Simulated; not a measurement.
# Relaxation around Se on the N site in GaN

Se on the N site in GaN, a crystal with space group P6₃mc: charge state −1, in a supercell of 72 atoms. The atoms were relaxed with r²SCAN.

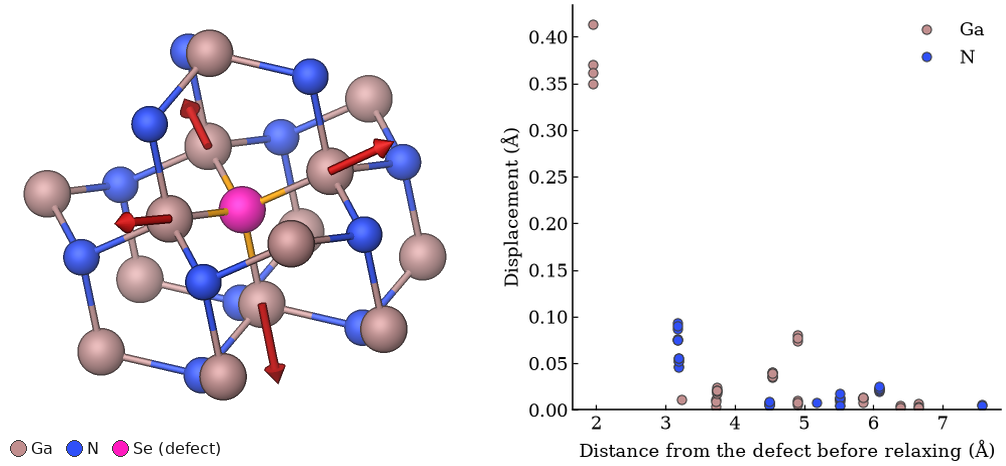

Left: the surroundings of the defect before relaxing, with arrows 4 times as long as the displacements. Right: how far each other atom moves.

The nearest neighbours of the Se atom are four Ga. Their distance from it grows from 1.95 to 2.32 Å on average. The largest displacement of another atom is 0.41 Å; beyond 4.8 Å, half the shortest distance between a defect and its periodic image, no atom moves by more than 0.08 Å.

Run time: 99 s on 8 threads of Arm Neoverse V2, shared host (relaxation of atoms, r2SCAN, Ga36SeN35, 72 atoms, charge -1, k-mesh 1×1×1, cutoff 500 eV).
